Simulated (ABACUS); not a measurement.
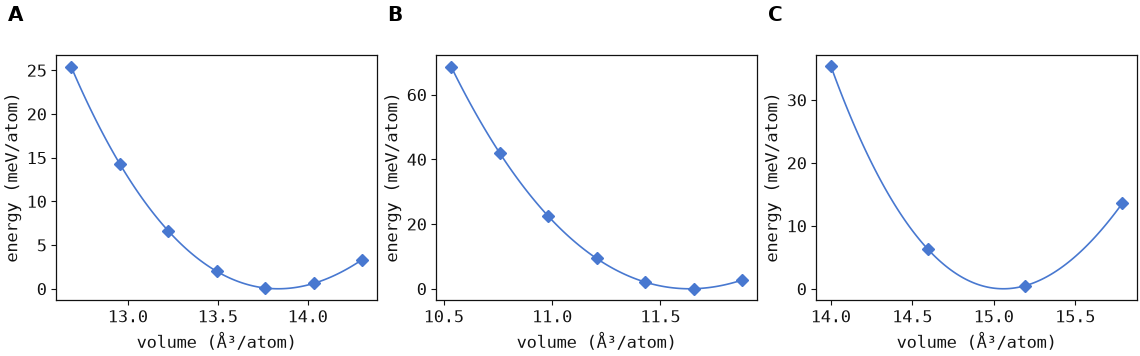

Each panel shows the energy against volume for one of these solids: AlCo, Pm-3m (No. 221); KCoF₃, Pm-3m (No. 221); NaLaMnMoO₆, P1 (No. 1).

Method: DFT in plane waves or numerical atomic orbitals with pseudopotentials, collinear spins; energies at scaled volumes of the given cell, shape and fractions fixed, counted from the fit's minimum, third-order Birch-Murnaghan fit (ABACUS 3.10.1). Level: PBE, collinear spin.

> Which panel belongs to which solid?

A is KCoF₃ (energy from 0.09 meV/atom to 25.43 meV/atom, V0 13.84 Å³/atom, B0 72.2 GPa); B is AlCo (energy from 0.04 meV/atom to 68.68 meV/atom, V0 11.63 Å³/atom, B0 178 GPa); C is NaLaMnMoO₆ (energy from 0.49 meV/atom to 35.32 meV/atom, V0 15.06 Å³/atom, B0 134 GPa).

For AlCo, limits of the calculation: home made orbitals.

For NaLaMnMoO₆, limits of the calculation: home made orbitals; shape and atomic fractions are frozen while scaling, which makes layered, chain and framework solids too stiff.

Timing: 20 of the runs behind this (PBE equation of state; inputs of 2 to 10 atoms) took 35 s to 5.5 min of wall time each (median 46 s), on 4 MPI ranks of various AMD EPYC and Intel Xeon processors. Launch command of the longest: `OMP_NUM_THREADS=1 mpirun -np 4 abacus > log`. The hosts were shared with other jobs, which can slow a run.
